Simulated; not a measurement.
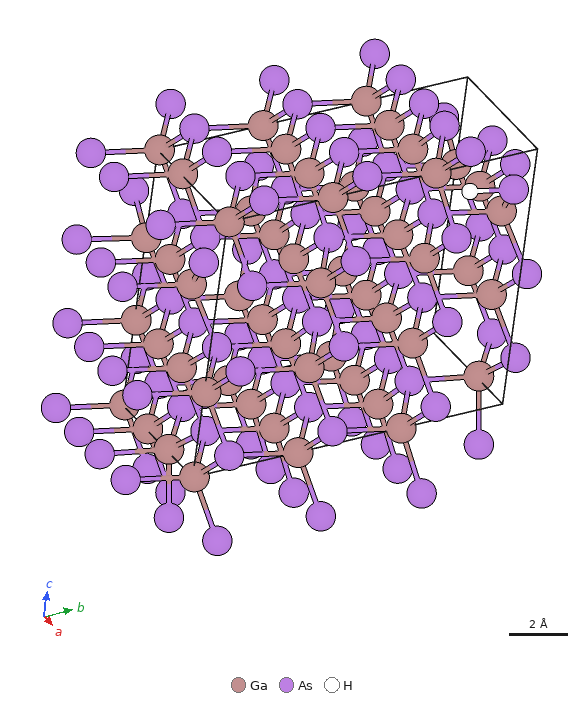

The input geometry (ball-and-stick view of the cell of the calculation, seen slightly off an axis; bonded neighbours outside the cell are drawn too). An atom can appear more than once, as a periodic image.

Single-point calculation, with input and output: Ga₂₇As₂₇H (part 1 of 2)

System: Ga₂₇As₂₇H (defect cell, 55 atoms in the cell).
Method: DFT PBE, scalar-relativistic, plane waves, PAW, spin-polarised.

The structure derives from an entry of the Crystallography Open Database.

**Input**
```yaml
crystal:
  lattice:
    - [0.0, 8.48055, 8.48055]
    - [8.48055, 0.0, 8.48055]
    - [8.48055, 8.48055, 0.0]
  atoms:
    - { symbol: Ga, position: [-0.001721711, 0.0063035651, -0.001134756] }
    - { symbol: Ga, position: [-0.0015626584, 0.0062336559, 0.3313567977] }
    - { symbol: Ga, position: [0.013740417, -0.0018891066, 0.6615869876], spin: 0.2 }
    - { symbol: Ga, position: [-0.0023706667, 0.3408974211, -0.0018555434] }
    - { symbol: Ga, position: [3.00088e-05, 0.3386655503, 0.3317487315] }
    - { symbol: Ga, position: [-0.0001162282, 0.3387181662, 0.6645349744] }
    - { symbol: Ga, position: [-0.0018221712, 0.6735706091, -0.0014371688] }
    - { symbol: Ga, position: [-0.0021073619, 0.6727191971, 0.3322302091] }
    - { symbol: Ga, position: [-0.0018989899, 0.6734737714, 0.664636032] }
    - { symbol: Ga, position: [0.3309478255, 0.0062357018, -0.0011224494] }
    - { symbol: Ga, position: [0.3334560291, 0.0019852341, 0.3341486399] }
    - { symbol: Ga, position: [0.3335147922, 0.0019539237, 0.6653500242] }
    - { symbol: Ga, position: [0.3311130896, 0.3388607401, 0.0004803758] }
    - { symbol: Ga, position: [0.3319050421, 0.3381227209, 0.3324120098] }
    - { symbol: Ga, position: [0.3312179901, 0.3386433903, 0.6645069389] }
    - { symbol: Ga, position: [0.3314473918, 0.6727383581, -0.0016268716] }
    - { symbol: Ga, position: [0.3316702132, 0.6728398967, 0.3320570087] }
    - { symbol: Ga, position: [0.3394656911, 0.6624030781, 0.666602552] }
    - { symbol: Ga, position: [0.660934932, -0.0018357895, 0.0142902621], spin: 0.2 }
    - { symbol: Ga, position: [0.6647516979, 0.002009894, 0.3341244754] }
    - { symbol: Ga, position: [0.6609637525, -0.0018610473, 0.661534197] }
    - { symbol: Ga, position: [0.6640574511, 0.3386334641, 0.000564811] }
    - { symbol: Ga, position: [0.6639809621, 0.338698192, 0.3317422079] }
    - { symbol: Ga, position: [0.6696399789, 0.3250894904, 0.670110265], spin: 0.05 }
    - { symbol: Ga, position: [0.6641097609, 0.6737090573, -0.0014621825] }
    - { symbol: Ga, position: [0.6659842349, 0.6624422136, 0.3400726509] }
    - { symbol: Ga, position: [0.6659681569, 0.6623879686, 0.666403636] }
    - { symbol: As, position: [0.0810244598, 0.0909220287, 0.0814413813] }
    - { symbol: As, position: [0.0839905901, 0.0888897743, 0.4132392219] }
    - { symbol: As, position: [0.0840335262, 0.0889531642, 0.7487736923] }
    - { symbol: As, position: [0.0811161608, 0.4237610777, 0.0817491839] }
    - { symbol: As, position: [0.0822853038, 0.4226839058, 0.4150090705] }
    - { symbol: As, position: [0.0812305413, 0.423681416, 0.7481934494] }
    - { symbol: As, position: [0.0813426125, 0.7567648111, 0.0821298299] }
    - { symbol: As, position: [0.0815684221, 0.7566911711, 0.414684515] }
    - { symbol: As, position: [0.0917194091, 0.7465064084, 0.7482518021] }
    - { symbol: As, position: [0.4125842644, 0.0890260469, 0.0845942641] }
    - { symbol: As, position: [0.415415714, 0.0875543446, 0.4159801793] }
    - { symbol: As, position: [0.4126637005, 0.0888745013, 0.7487929147] }
    - { symbol: As, position: [0.4145031373, 0.4226947343, 0.0827820823] }
    - { symbol: As, position: [0.4144422219, 0.4227535402, 0.4149255313] }
    - { symbol: As, position: [0.421851204, 0.4101899137, 0.7514116736] }
    - { symbol: As, position: [0.4141414422, 0.756673348, 0.0819237522] }
    - { symbol: As, position: [0.4173490063, 0.7507644836, 0.4179369618] }
    - { symbol: As, position: [0.417355603, 0.7507502426, 0.7489244212] }
    - { symbol: As, position: [0.7481609428, 0.0888815164, 0.0846499179] }
    - { symbol: As, position: [0.7483008135, 0.0888914887, 0.4132059481] }
    - { symbol: As, position: [0.7785321427, -0.0018144496, 0.7791224595], spin: 0.2 }
    - { symbol: As, position: [0.747645621, 0.4238545198, 0.0817582738] }
    - { symbol: As, position: [0.7509372176, 0.4101998311, 0.4223392882] }
    - { symbol: As, position: [0.75085973, 0.4101916499, 0.7515088969] }
    - { symbol: As, position: [0.7478331957, 0.7465866322, 0.0922638463] }
    - { symbol: As, position: [0.7484287635, 0.7508359669, 0.4178277647] }
    - { symbol: As, position: [0.7477935533, 0.7465840008, 0.7482406195] }
    - { symbol: H, position: [0.8316428574, 0.8387956491, 0.8323077403], spin: 0.2 }
magnetization:
  spin_polarized: true
basis:
  ecutwfc: 420
  fft_grid_basis: typed
kpoints:
  mp_grid: { grid: [1, 1, 1] }
hamiltonian:
  xc: pbe
  pseudopotentials: { kind: paw }
scf:
  occupations: { method: gaussian, width: 0.05 }
output:
  forces: true
  stress: false
  eigenvalues: true
  bader: true
  write_density: true
  volumetric_format: npy
  populations: true
```

Hardware: 8 threads of Arm Neoverse V1, 24 GiB of memory available, shared host.

Launch command:
```bash
dft run input.yaml --threads 8 --pin off --max-ram 16384MiB --backend cpu --events-out ev --progress --plain --runs-dir out
```

**Output**
```
Engine: dft, aarch64-unknown-linux-gnu
Pseudopotentials: kind: paw
Pseudopotential: Ga, paw, valence charge 13, recommended cutoff 420 eV (normal), Ga.paw
Pseudopotential: As, paw, valence charge 15, recommended cutoff 420 eV (normal), As.paw
Pseudopotential: H, paw, valence charge 1, recommended cutoff 420 eV (normal), H.paw
Functional definition: PBE
  parameter kappa = 0.804
  parameter beta = 0.06672455060314922
  exchange = pbe_x(kappa = kappa, mu = beta*pi^2/3)
  correlation = pbe_c(beta = beta)
Crystal: 55 atoms, lattice volume = 1219.838 Å³
Basis set: ecut = 420 eV, 23829 PW (Γ), exchange–correlation on 162×162×162 points (8 copies of the dense FFT grid, shifted against one another)
Bands: 455, of which v1, the nominal top of the filled ones, is band 379 counted from 1 (378 counted from 0)
Symmetry: 1 space group operations
Space group: P1 (ITA 1), of the structure as read, at distance tolerance 1.1e-4 Å
Magnetic group: BNS 1.1 (UNI 1), of the structure as read, at distance tolerance 1.1e-4 Å
k-points: 1
Non-local potential: Ga, projectors of the file, l = 0: 2, l = 1: 2, l = 2: 3, l = 3: 1
Non-local potential: As, projectors of the file, l = 0: 2, l = 1: 2, l = 2: 3, l = 3: 1
Non-local potential: H, projectors of the file, l = 0: 2, l = 1: 1
PAW form: soft (Blöchl's): semilocal exchange-correlation on the pseudo side does not see the compensation charge
PAW one-centre angular grid: Ga, 590 points (default); XC on 64 Gauss nodes
PAW one-centre angular grid: As, 590 points (default); XC on 64 Gauss nodes
PAW one-centre angular grid: H, 110 points (default); XC on 64 Gauss nodes
Initial density: superposition of atomic densities (chi_scale 0.1, normalization cell)
Starting moments: Σ|m| = 0.85 μB on 5 of 55 sites
Initial wavefunctions: pseudopotential atomic-orbital guess
Functional: x = pbe(κ = 0.804, μ = 0.2195149727645171), c = pbe(β = 0.06672455060314922)
SCF iter   1: F=—  HF=-233280.120403 eV  |F-HF|=—  |Δ(HF+E_count)|=         —  Δρ=2.14e-2 (↑2.10e-2 ↓2.14e-2)  dr2=2.48e1  dr2_m=2.30e-1  M=0.160 μB ∫|m|=0.223 μB  β_m=0.30  ethr=3.10e-3  ⟨swp⟩=5.0  Hψ=3314  notcnv=0  defer=46
preconditioner: auto → Kerker (q_TF=auto, 2.520 Å⁻¹)  [metal: Δε(μ)=0.014 eV  Ē_g=14.113 eV  σ=0.050 eV  W_gap=0.16  n_scr=330 (ndim 8)  ℏωp=23.5 eV  f_vac=0.002  D(μ)=22.11/eV (n_scr^D=112)]
spin=Collinear: Kerker preconditioning applied to the charge; magnetization (m = ρ↑ − ρ↓) channel mixes plain (no charge-response kernel on spin).
SCF iter   2: F=—  HF=-233277.514874 eV  |F-HF|=—  |Δ(HF+E_count)|=    2.61e0  Δρ=1.68e-2 (↑1.64e-2 ↓1.68e-2)  dr2=1.49e1  dr2_m=1.15e-1  M=0.151 μB ∫|m|=0.205 μB  β_m=0.30  ethr=3.10e-3  ⟨swp⟩=2.0  Hψ=1050  notcnv=0  defer=116
SCF iter   3: F=—  HF=-233274.554314 eV  |F-HF|=—  |Δ(HF+E_count)|=    2.96e0  Δρ=4.55e-3 (↑4.29e-3 ↓4.55e-3)  dr2=1.09e0  dr2_m=5.77e-2  M=0.151 μB ∫|m|=0.197 μB  β_m=0.30  ethr=1.97e-3  ⟨swp⟩=3.0  Hψ=1008  notcnv=0  defer=136
SCF iter   4: F=—  HF=-233274.428845 eV  |F-HF|=—  |Δ(HF+E_count)|=   1.25e-1  Δρ=3.31e-3 (↑3.31e-3 ↓3.08e-3)  dr2=4.53e-1  dr2_m=2.90e-2  M=0.157 μB ∫|m|=0.199 μB  β_m=0.30  ethr=1.45e-4  ⟨swp⟩=3.0  Hψ=1821  notcnv=0  defer=136
SCF iter   5: F=—  HF=-233274.595054 eV  |F-HF|=—  |Δ(HF+E_count)|=   1.66e-1  Δρ=2.05e-3 (↑2.05e-3 ↓1.88e-3)  dr2=1.19e-1  dr2_m=1.46e-2  M=0.164 μB ∫|m|=0.205 μB  β_m=0.30  ethr=5.99e-5  ⟨swp⟩=2.0  Hψ=954  notcnv=0  defer=136
SCF iter   6: F=—  HF=-233274.645251 eV  |F-HF|=—  |Δ(HF+E_count)|=   5.02e-2  Δρ=1.28e-3 (↑1.15e-3 ↓1.28e-3)  dr2=2.77e-2  dr2_m=7.36e-3  M=0.171 μB ∫|m|=0.211 μB  β_m=0.30  ethr=1.58e-5  ⟨swp⟩=2.0  Hψ=1278  notcnv=0  defer=136
SCF iter   7: F=—  HF=-233274.664659 eV  |F-HF|=—  |Δ(HF+E_count)|=   1.94e-2  Δρ=6.88e-4 (↑6.40e-4 ↓6.88e-4)  dr2=4.49e-3  dr2_m=3.74e-3  M=0.180 μB ∫|m|=0.220 μB  β_m=0.30  ethr=3.67e-6  ⟨swp⟩=2.0  Hψ=1548  notcnv=0  defer=136
Mixer restart at iter 7: flushing history
spin-set hold released at iteration 7 (site moments contracting): the magnetisation degrees of freedom join the quasi-Newton model from the next iteration; the mixer history was flushed
SCF iter   8: F=—  HF=-233274.664617 eV  |F-HF|=—  |Δ(HF+E_count)|=   4.27e-5  Δρ=4.85e-4 (↑4.65e-4 ↓4.85e-4)  dr2=3.20e-3  dr2_m=1.91e-3  M=0.189 μB ∫|m|=0.229 μB  β_m=0.53  ethr=5.93e-7  ⟨swp⟩=2.0  Hψ=1522  notcnv=0  defer=136
SCF iter   9: F=—  HF=-233274.666934 eV  |F-HF|=—  |Δ(HF+E_count)|=   2.32e-3  Δρ=1.38e-4 (↑1.38e-4 ↓1.31e-4)  dr2=1.30e-3  dr2_m=1.19e-4  M=0.218 μB ∫|m|=0.262 μB  β_m=0.62  ethr=4.23e-7  ⟨swp⟩=2.0  Hψ=1522  notcnv=0  defer=136
SCF iter  10: F=—  HF=-233274.667650 eV  |F-HF|=—  |Δ(HF+E_count)|=   7.16e-4  Δρ=7.45e-5 (↑7.45e-5 ↓6.13e-5)  dr2=6.25e-4  dr2_m=2.84e-5  M=0.252 μB ∫|m|=0.303 μB  β_m=0.81  ethr=1.72e-7  ⟨swp⟩=2.0  Hψ=1010  notcnv=0  defer=136
SCF iter  11: F=—  HF=-233274.667983 eV  |F-HF|=—  |Δ(HF+E_count)|=   3.33e-4  Δρ=7.03e-5 (↑6.50e-5 ↓7.03e-5)  dr2=2.31e-4  dr2_m=3.35e-5  M=0.315 μB ∫|m|=0.379 μB  β_m=0.74  ethr=8.26e-8  ⟨swp⟩=2.0  Hψ=1262  notcnv=0  defer=136
SCF iter  12: F=—  HF=-233274.668157 eV  |F-HF|=—  |Δ(HF+E_count)|=   1.74e-4  Δρ=6.53e-5 (↑6.53e-5 ↓6.32e-5)  dr2=4.20e-5  dr2_m=4.32e-5  M=0.389 μB ∫|m|=0.468 μB  β_m=0.87  ethr=3.06e-8  ⟨swp⟩=2.5  Hψ=1266  notcnv=0  defer=136
SCF iter  13: F=—  HF=-233274.669037 eV  |F-HF|=—  |Δ(HF+E_count)|=   8.80e-4  Δρ=6.76e-5 (↑6.76e-5 ↓5.86e-5)  dr2=2.40e-5  dr2_m=4.33e-5  M=0.496 μB ∫|m|=0.600 μB  β_m=0.93  ethr=5.54e-9  ⟨swp⟩=3.0  Hψ=1924  notcnv=0  defer=136
SCF iter  14: F=—  HF=-233274.669246 eV  |F-HF|=—  |Δ(HF+E_count)|=   2.09e-4  Δρ=6.38e-5 (↑6.38e-5 ↓5.49e-5)  dr2=2.47e-5  dr2_m=3.86e-5  M=0.544 μB ∫|m|=0.660 μB  β_m=0.97  ethr=3.17e-9  ⟨swp⟩=3.0  Hψ=1652  notcnv=0  defer=136
SCF iter  15: F=—  HF=-233274.669478 eV  |F-HF|=—  |Δ(HF+E_count)|=   2.32e-4  Δρ=5.47e-5 (↑5.47e-5 ↓4.59e-5)  dr2=3.06e-5  dr2_m=2.74e-5  M=0.601 μB ∫|m|=0.733 μB  β_m=0.42  ethr=3.17e-9  ⟨swp⟩=3.0  Hψ=1743  notcnv=0  defer=136
SCF iter  16: F=—  HF=-233274.669642 eV  |F-HF|=—  |Δ(HF+E_count)|=   1.65e-4  Δρ=4.18e-5 (↑4.18e-5 ↓3.39e-5)  dr2=3.06e-5  dr2_m=1.47e-5  M=0.650 μB ∫|m|=0.795 μB  β_m=0.46  ethr=3.17e-9  ⟨swp⟩=3.0  Hψ=1736  notcnv=0  defer=136
SCF iter  17: F=—  HF=-233274.669754 eV  |F-HF|=—  |Δ(HF+E_count)|=   1.12e-4  Δρ=1.84e-5 (↑1.84e-5 ↓1.41e-5)  dr2=1.51e-5  dr2_m=2.21e-6  M=0.704 μB ∫|m|=0.866 μB  β_m=0.95  ethr=3.17e-9  ⟨swp⟩=3.0  Hψ=1788  notcnv=0  defer=136
SCF iter  18: F=—  HF=-233274.669709 eV  |F-HF|=—  |Δ(HF+E_count)|=   4.51e-5  Δρ=3.36e-5 (↑2.96e-5 ↓3.36e-5)  dr2=9.05e-6  dr2_m=1.10e-5  M=0.767 μB ∫|m|=0.952 μB  β_m=0.30  ethr=2.00e-9  ⟨swp⟩=4.0  Hψ=1792  notcnv=0  defer=136
SCF iter  19: F=—  HF=-233274.669773 eV  |F-HF|=—  |Δ(HF+E_count)|=   6.45e-5  Δρ=7.62e-6 (↑7.62e-6 ↓7.18e-6)  dr2=4.74e-6  dr2_m=1.02e-7  M=0.722 μB ∫|m|=0.890 μB  β_m=0.67  ethr=1.20e-9  ⟨swp⟩=4.0  Hψ=1792  notcnv=0  defer=136
SCF iter  20: F=—  HF=-233274.669743 eV  |F-HF|=—  |Δ(HF+E_count)|=   3.06e-5  Δρ=2.14e-5 (↑1.89e-5 ↓2.14e-5)  dr2=1.03e-6  dr2_m=4.44e-6  M=0.690 μB ∫|m|=0.848 μB  β_m=0.67  ethr=6.26e-10  ⟨swp⟩=3.0  Hψ=1858  notcnv=0  defer=136
SCF iter  21: F=—  HF=-233274.669774 eV  |F-HF|=—  |Δ(HF+E_count)|=   3.12e-5  Δρ=1.68e-6 (↑1.66e-6 ↓1.68e-6)  dr2=5.64e-7  dr2_m=1.01e-8  M=0.724 μB ∫|m|=0.894 μB  β_m=0.71  ethr=1.36e-10  ⟨swp⟩=4.0  Hψ=2144  notcnv=0  defer=136
SCF iter  22: F=—  HF=-233274.669774 eV  |F-HF|=—  |Δ(HF+E_count)|=   2.87e-7  Δρ=2.59e-6 (↑1.94e-6 ↓2.59e-6)  dr2=1.68e-7  dr2_m=4.41e-8  M=0.722 μB ∫|m|=0.890 μB  β_m=0.85  ethr=7.45e-11  ⟨swp⟩=3.0  Hψ=1537  notcnv=0  defer=136
SCF iter  23: F=-233274.669774 eV  HF=-233274.669774 eV  |F-HF|=2.36e-8  |Δ(HF+E_count)|=   2.85e-7  Δρ=6.62e-7 (↑5.66e-7 ↓6.62e-7)  dr2=2.34e-8  dr2_m=4.93e-10  M=0.724 μB ∫|m|=0.893 μB  ethr=1.32e-11  ⟨swp⟩=11.5  Hψ=4122  notcnv=0
SCF 1 converged in 23 iterations: F = -233274.669774 eV  dr2 = 2.34e-8
  greatest PAW one-centre occupation: 0.999 electrons in one spin orbital (limit 2), on the As atom at site 47 (counted from 0), in its partial waves of l = 2
```

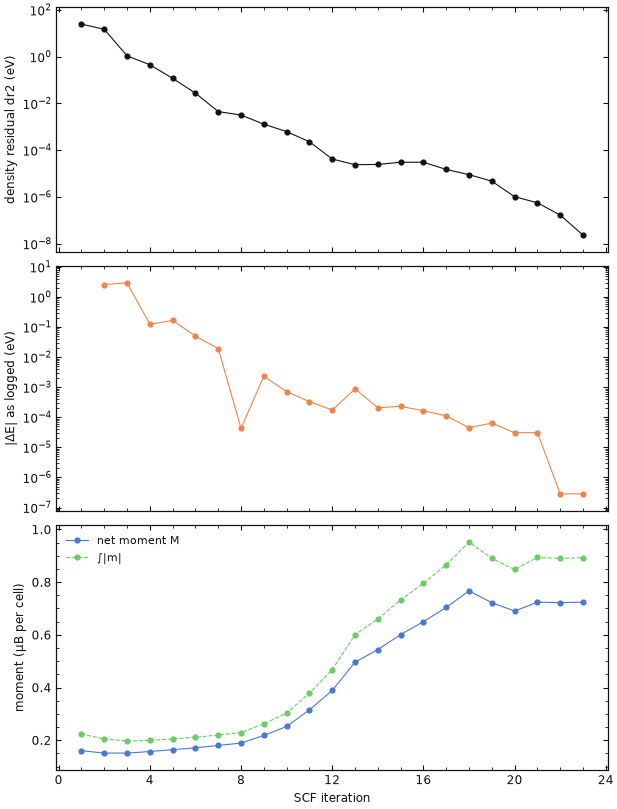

Convergence of the self-consistent field: density residual dr2, size of the energy change and magnetic moment against the SCF iteration. The residual falls almost steadily, with no more than small rises. The net moment goes from 0.2 to 0.7 μB per cell.

```
SCF converged after 23 iterations
Magnetization: 0.7240 μB (378.8620 up, 378.1380 down)
Absolute magnetization: 0.8483 μB (∫|ρ↑−ρ↓|, with the PAW one-centre terms)
Spin contamination: 0.0092 ħ² per cell (⟨S²⟩ above its minimum at these occupations)
Per-site moments (μB) at R_I (Å): [(0.002786906929811802, 1.0079880848985676), (0.002788864523195908, 1.0080032283235367), (0.004891277112367488, 1.0045383608616907), (0.0021603489194425476, 1.0096557986110395), (0.0038772699981916444, 1.0074313132602017), (0.0038816304212256677, 1.007161463788839), (0.00269445491690014, 1.0090834872834185), (0.0028356738745285146, 1.007916696046849), (0.0027094567264965793, 1.009013137720862), (0.0027816043667760826, 1.0080835160631418), (0.006326318435819842, 1.007321945854344), (0.006351584132033121, 1.0073615752434735), (0.0038644284688962166, 1.0073783192304797), (0.004125396769364428, 1.008331841499731), (0.0038874518027306407, 1.0073969702914405), (0.002832858031064719, 1.0078650607913417), (0.0028307703781407655, 1.0080139172377838), (0.014691131401449562, 1.0007690218796792), (0.004901279608631807, 1.004441112592183), (0.006350590894968249, 1.0072228218271926), (0.004906840159075592, 1.0044410459121123), (0.003895067216898611, 1.0072811403865558), (0.0038803905776488828, 1.0072833501813026), (0.0540885736678407, 1.000702207374044), (0.002706957395020983, 1.009264150398371), (0.014715027843875447, 1.001021779901589), (0.014736690041792642, 1.0012231599011883), (0.004099756341568343, 1.009526850462777), (0.006294703902240743, 1.0046494791788059), (0.006294134759400849, 1.0045383608616907), (0.006834237421091984, 1.0090834872834185), (0.003727548781527055, 1.0079434772171845), (0.0068190193550332285, 1.009013137720862), (0.0030718566687842033, 1.0079880848985676), (0.0030701094856374973, 1.0080032283235367), (0.015894919980881182, 1.0007690218796792), (0.006296963270667252, 1.0046538178556677), (0.004497596249350521, 1.0072228218271926), (0.0062890901844127435, 1.0044410459121123), (0.0037297774277305273, 1.0079429666859294), (0.003727688266844674, 1.0079972505035903), (0.016353103832397443, 1.0009766043262938), (0.003064626639225951, 1.0080835160631418), (0.007141508170741811, 1.0046730400342516), (0.007150215700644021, 1.0043658497835752), (0.0062978635907397175, 1.004441112592183), (0.006303539555155935, 1.0045709714192839), (0.007251260147966134, 0.6438403225007336), (0.006851969292152192, 1.009264150398371), (0.016381287885076434, 1.0009054359828236), (0.016369847134283456, 1.000702207374044), (0.015938031118577632, 1.001021779901589), (0.007167235714871445, 1.004453991914755), (0.015934034904476344, 1.0012231599011883), (0.007925552983836553, 0.6438403225007336)]
Free energy (F): -233274.669774 eV
Harris-Foulkes:  -233274.669774 eV  (|F-HF|=2.36e-8)
Internal energy: -233274.654187 eV  (E = F + TS)
E sigma→0 (E₀):  -233274.661980 eV
Entropy (-TS):   -0.015587 eV (-0.283 meV/atom)
Fermi energy:    8.700898 eV
--- Per-component energies (eV) ---
  E_band       = -8308.777766
  E_kinetic    = 5977.204247
  E_local      = -105929.524606  (includes V_loc(G=0)·N_el)
  E_nonlocal   = -6614.407293
  E_hartree    = 53442.529884
  E_xc         = -4018.247324
  E_vxc        = -3726.501912  (∫ρ·V_xc dr)
  E_paw        = -103286.703404  (= ΣΔE_a)
  E_vpaw       = -4900.595950  (= ΣTr[D̂ρ^β])
  E_aug_tail   = -0.004584  (compensation charges beyond the density's cutoff)
  E_ewald      = -72845.501108
  E_smearing   = -0.015587  (= −TS)
  E_closure    = 0.000000  (closes the sum)
  Σ components = -233274.669774   (vs F -233274.669774, Δ=0.00e0)
```
